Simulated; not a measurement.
**SiH2Cl radical: single points off equilibrium**

Aim: energy, forces and dipole at a structure displaced at random from a GFN2-xTB minimum, from CCSD(T) and from density functionals.

Program: an electronic-structure code, Gaussian basis. Level of theory: single points in def2-TZVPP. These are calculated values, not measurements.

Cores are frozen in the correlated methods. Orbitals are unrestricted.

### 1 The system as given

SMILES `[SiH2]Cl`, 4 atoms, charge 0, spin multiplicity 2.

Atoms are counted from 1 here; the program's logs count them from 0.

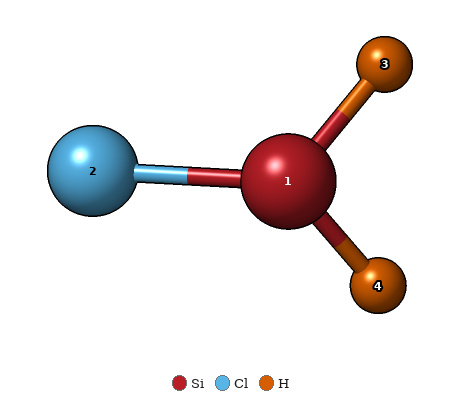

Start geometry, drawn with silicon red, chlorine blue, hydrogen orange; atoms are numbered from 1 in the order of the file.

Coordinates:

| atom | x (Å) | y (Å) | z (Å) |
| --- | --- | --- | --- |
| Si1 | -0.1871 | 0.2903 | 0.1988 |
| Cl2 | 1.7694 | 0.0697 | 1.0332 |
| H3 | -1.1434 | -1.0379 | 0.0306 |
| H4 | -0.3792 | 0.7292 | -1.2965 |

### 2 CCSD(T)/def2-TZVPP

The input, run/in.yaml:

```yaml
crystal:
  periodic: [false, false, false]
  atoms:
    - {symbol: Si, position_ang: [-0.187100, 0.290300, 0.198800]}
    - {symbol: Cl, position_ang: [1.769400, 0.069700, 1.033200]}
    - {symbol: H, position_ang: [-1.143400, -1.037900, 0.030600]}
    - {symbol: H, position_ang: [-0.379200, 0.729200, -1.296500]}
basis:
  gaussian: {orbitals: def2-TZVPP}
magnetization: {spin_polarized: true, initial_magnetization: 1}
correlation: {method: ccsd_t}
scf: {omitted_lower_state_checks: [cluster_reference]}
output: {forces: true}
```

No record of the launch command was kept for these runs.

What it wrote, cut to the lines that bear on the results:

```text
Functional definition: HF
  name "HF"
  cite "Fock, Z. Phys. 61, 126 (1930) doi:10.1007/BF01340294"
  parent pbe
[...]
647 factors; integrals over basis functions are off by at most 1.1e-3 eV
[...]
mean field -20397.72624997 eV, -749.6026136109 hartree, gradient 9.9e-6 eV, S^2 0.755117; 0 other end points of the search recorded, 0 dependent functions left out
10 core orbitals not correlated: weight in the atoms' cores, before any rotation towards them, 1.000 or more for the frozen orbitals, at most 0.000 for the correlated occupied ones
reference -20397.72624997 eV, -749.6026136109 hartree; 7, 6 occupied and 95, 96 virtual orbitals, 647 factors
second order -8.04097545 eV of doubles, -0.00000000 eV of singles
cycle   1  -8.70455142 eV  change   -6.6e-1 eV  update   6.8e-2
[...]
cycle  13  -9.01474723 eV  change   -4.8e-7 eV  update   1.3e-6
perturbative correction -0.36197139 eV, -0.0133022032 hartree
[...]
Total energy: -20407.10296859 eV, -749.9472016644 hartree
Atom 0 at    -0.187100     0.290300     0.198800 Å, force    -1.091844    -1.242745    -1.096705 eV/Å
Atom 1 at     1.769400     0.069700     1.033200 Å, force    -1.211283    -0.045935    -0.810492 eV/Å
Atom 2 at    -1.143400    -1.037900     0.030600 Å, force     1.456490     1.253971     0.745294 eV/Å
Atom 3 at    -0.379200     0.729200    -1.296500 Å, force     0.846637     0.034709     1.161903 eV/Å
Dipole moment:    -0.151562     0.048202    -0.067234 e Å
Checks for a lower state left out: cluster_reference
```

Wall time 19 s (4 threads, shared host); peak memory 1.3 GiB.

### 3 PBE0-D4/def2-TZVPP

Edit run/in.yaml of step 2 so:

```diff
@@ -10,4 +10,3 @@
 magnetization: {spin_polarized: true, initial_magnetization: 1}
-correlation: {method: ccsd_t}
-scf: {omitted_lower_state_checks: [cluster_reference]}
-output: {forces: true}
+hamiltonian: {xc: pbe0, dispersion: d4}
+output: {forces: true, orbitals: {seedname: orbitals}}
```

What it wrote, cut to the lines that bear on the results:

```text
Functional definition: PBE0
  name "PBE0"
  cite "Adamo & Barone, J. Chem. Phys. 110, 6158 (1999) doi:10.1063/1.478522"
  cite "Perdew, Burke & Ernzerhof, Phys. Rev. Lett. 77, 3865 (1996) doi:10.1103/PhysRevLett.77.3865"
[... 1 set-up line as earlier in the session ...]
[...]
734 factors; their error is unknown
[...]
mean field -20425.22374572 eV, -750.6131279415 hartree, gradient 4.4e-5 eV, S^2 0.752537; 0 other end points of the search recorded, 0 dependent functions left out
[...]
reference -20425.22377119 eV, -750.6131288772 hartree; 17, 16 occupied and 95, 96 virtual orbitals, 734 factors
Total energy: -20425.27837092 eV, -750.6151353805 hartree
Atom 0 at    -0.187100     0.290300     0.198800 Å, force    -0.998444    -1.187473    -0.956065 eV/Å
Atom 1 at     1.769400     0.069700     1.033200 Å, force    -1.246853    -0.046918    -0.831538 eV/Å
Atom 2 at    -1.143400    -1.037900     0.030600 Å, force     1.410023     1.180599     0.727847 eV/Å
Atom 3 at    -0.379200     0.729200    -1.296500 Å, force     0.835273     0.053792     1.059756 eV/Å
Dipole moment:    -0.160982     0.046126    -0.075326 e Å
```

Wall time 0.85 s (4 threads, shared host); peak memory 0.2 GiB.

### 4 wB97M-V/def2-TZVPP

Edit run/in.yaml of step 3 so:

```diff
@@ -10,3 +10,3 @@
 magnetization: {spin_polarized: true, initial_magnetization: 1}
-hamiltonian: {xc: pbe0, dispersion: d4}
-output: {forces: true, orbitals: {seedname: orbitals}}
+hamiltonian: {xc: {name: wB97M-V}}
+output: {forces: true}
```

The log in run was not kept; the run's report gives a total energy of -20431.215319 eV.

Wall time 2.8 s (4 threads, shared host); peak memory 0.31 GiB.

### 5 r2SCAN-D4/def2-TZVPP

Edit run/in.yaml of step 4 so:

```diff
@@ -10,3 +10,3 @@
 magnetization: {spin_polarized: true, initial_magnetization: 1}
-hamiltonian: {xc: {name: wB97M-V}}
+hamiltonian: {xc: r2scan, dispersion: d4}
 output: {forces: true}
```

The log in run was not kept; the run's report gives a total energy of -20431.191391 eV.

It took 1.6 s on 4 threads, shared host; peak memory 0.17 GiB.

### 6 PBE-D4/def2-TZVPP

Edit run/in.yaml of step 5 so:

```diff
@@ -10,3 +10,3 @@
 magnetization: {spin_polarized: true, initial_magnetization: 1}
-hamiltonian: {xc: r2scan, dispersion: d4}
+hamiltonian: {xc: pbe, dispersion: d4}
 output: {forces: true}
```

What it wrote, cut to the lines that bear on the results:

```text
Functional definition: PBE
  name "PBE"
[... 2 set-up lines as earlier in the session ...]
[...]
700 factors; their error is unknown
[...]
mean field -20423.48758226 eV, -750.5493251109 hartree, gradient 2.8e-5 eV, S^2 0.752171; 0 other end points of the search recorded, 0 dependent functions left out
[...]
reference -20423.48761600 eV, -750.5493263509 hartree; 17, 16 occupied and 95, 96 virtual orbitals, 700 factors
Total energy: -20423.55294486 eV, -750.5517271422 hartree
Atom 0 at    -0.187100     0.290300     0.198800 Å, force    -1.065964    -1.026745    -0.817434 eV/Å
Atom 1 at     1.769400     0.069700     1.033200 Å, force    -0.967350    -0.070614    -0.701678 eV/Å
Atom 2 at    -1.143400    -1.037900     0.030600 Å, force     1.258059     1.005416     0.671746 eV/Å
Atom 3 at    -0.379200     0.729200    -1.296500 Å, force     0.775256     0.091944     0.847366 eV/Å
Dipole moment:    -0.133201     0.040893    -0.064874 e Å
```

Run time: 0.7 s. Hardware: 4 threads, shared host; peak memory 0.13 GiB.

### 7 B97M-V/def2-TZVPP

Edit run/in.yaml of step 6 so:

```diff
@@ -10,3 +10,3 @@
 magnetization: {spin_polarized: true, initial_magnetization: 1}
-hamiltonian: {xc: pbe, dispersion: d4}
+hamiltonian: {xc: {name: B97M-V}}
 output: {forces: true}
```

The log in run was not kept; the run's report gives a total energy of -20427.389636 eV.

Run time: 2.8 s. Hardware: 4 threads, shared host; peak memory 0.22 GiB.

### 8 BHLYP-D4/def2-TZVPP

Edit run/in.yaml of step 7 so:

```diff
@@ -10,3 +10,3 @@
 magnetization: {spin_polarized: true, initial_magnetization: 1}
-hamiltonian: {xc: {name: B97M-V}}
+hamiltonian: {xc: {name: BHLYP}, dispersion: d4}
 output: {forces: true}
```

What it wrote, cut to the lines that bear on the results:

```text
Functional definition: BHLYP
  name "BHLYP"
  cite "Becke, J. Chem. Phys. 98, 1372 (1993) doi:10.1063/1.464304"
  cite "Becke, Phys. Rev. A 38, 3098 (1988) doi:10.1103/PhysRevA.38.3098"
  cite "Lee, Yang & Parr, Phys. Rev. B 37, 785 (1988) doi:10.1103/PhysRevB.37.785"
[...]
772 factors; their error is unknown
[...]
mean field -20432.64901746 eV, -750.8860016448 hartree, gradient 8.6e-5 eV, S^2 0.753068; 0 other end points of the search recorded, 0 dependent functions left out
[...]
reference -20432.64916390 eV, -750.8860070263 hartree; 17, 16 occupied and 95, 96 virtual orbitals, 772 factors
Total energy: -20432.73931299 eV, -750.8893199443 hartree
Atom 0 at    -0.187100     0.290300     0.198800 Å, force    -1.208185    -1.292665    -1.214757 eV/Å
Atom 1 at     1.769400     0.069700     1.033200 Å, force    -1.268271    -0.058055    -0.861365 eV/Å
Atom 2 at    -1.143400    -1.037900     0.030600 Å, force     1.567684     1.348469     0.780856 eV/Å
Atom 3 at    -0.379200     0.729200    -1.296500 Å, force     0.908772     0.002251     1.295266 eV/Å
Dipole moment:    -0.181097     0.059300    -0.073682 e Å
```

Run time: 0.85 s. Hardware: 4 threads, shared host; peak memory 0.2 GiB.

### 9 Side by side

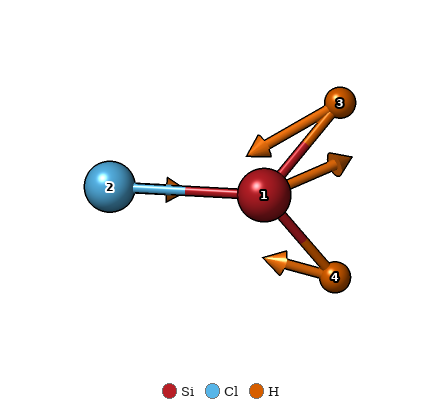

Forces at CCSD(T); the longest arrow is 2.06 eV/Å.

| method | RMS force component (eV/Å) | RMS error against CCSD(T) (eV/Å) | angle to CCSD(T) forces (°) | dipole (D) |
| --- | --- | --- | --- | --- |
| CCSD(T) | 1.016 | reference | reference | 0.83 |
| PBE0-D4 | 0.971 | 0.066 | 2.8 | 0.88 |
| wB97M-V | 1.017 | 0.029 | 1.7 | 0.90 |
| r2SCAN-D4 | 0.967 | 0.058 | 1.8 | 0.81 |
| PBE-D4 | 0.850 | 0.185 | 5.0 | 0.74 |
| B97M-V | 0.900 | 0.151 | 5.8 | 0.72 |
| BHLYP-D4 | 1.094 | 0.082 | 1.5 | 0.98 |

Energy less the free neutral atoms in their ground states at the same level (atoms from separate runs):

Differences are taken before rounding.

| method | rung | energy less atoms (eV) | from CCSD(T) (eV) |
| --- | --- | --- | --- |
| PBE-D4 | GGA | -10.100 | -0.434 |
| r2SCAN-D4 | meta-GGA | -10.187 | -0.521 |
| B97M-V | meta-GGA | -10.205 | -0.539 |
| PBE0-D4 | hybrid | -9.964 | -0.297 |
| BHLYP-D4 | hybrid | -9.772 | -0.106 |
| wB97M-V | range-separated hybrid | -9.998 | -0.332 |
| Hartree-Fock | wavefunction | -7.491 | +2.175 |
| MP2 | wavefunction | -9.696 | -0.029 |
| CCSD | wavefunction | -9.529 | +0.137 |
| CCSD(T) | wavefunction | -9.666 | 0 |

What each level took, beside its miss in the forces (shared host):

| method | time | RMS force error (eV/Å) |
| --- | --- | --- |
| CCSD(T) | 19 s | 0 |
| PBE0-D4 | 0.85 s | 0.066 |
| wB97M-V | 2.8 s | 0.029 |
| r2SCAN-D4 | 1.6 s | 0.058 |
| PBE-D4 | 0.7 s | 0.185 |
| B97M-V | 2.8 s | 0.151 |
| BHLYP-D4 | 0.85 s | 0.082 |

### 10 Summary of results

```
                                  quantity                                                                                           value
energy less free atoms, CCSD(T)/def2-TZVPP                                                                                       -9.666 eV
                       RMS force component                                                            0.850 to 1.094 eV/Å over the methods
                           RMS force error  PBE0-D4 0.066, wB97M-V 0.029, r2SCAN-D4 0.058, PBE-D4 0.185, B97M-V 0.151, BHLYP-D4 0.082 eV/Å
                    HOMO and LUMO, PBE0-D4                                                                              -6.74 and -3.03 eV
                             T1 diagnostic                                                                                           0.014
```

In words: Against CCSD(T) the functionals' energies less atoms differ by -0.539 to -0.106 eV, PBE-D4 by -0.434 eV. A larger basis would deepen the CCSD(T) value, while the functionals are nearly converged already, so the order here is not reliable. For forces wB97M-V does best and PBE-D4 worst. Frozen-core CCSD(T) forces in triple zeta carry basis errors of their own, and this is one geometry, so small gaps rank nothing.
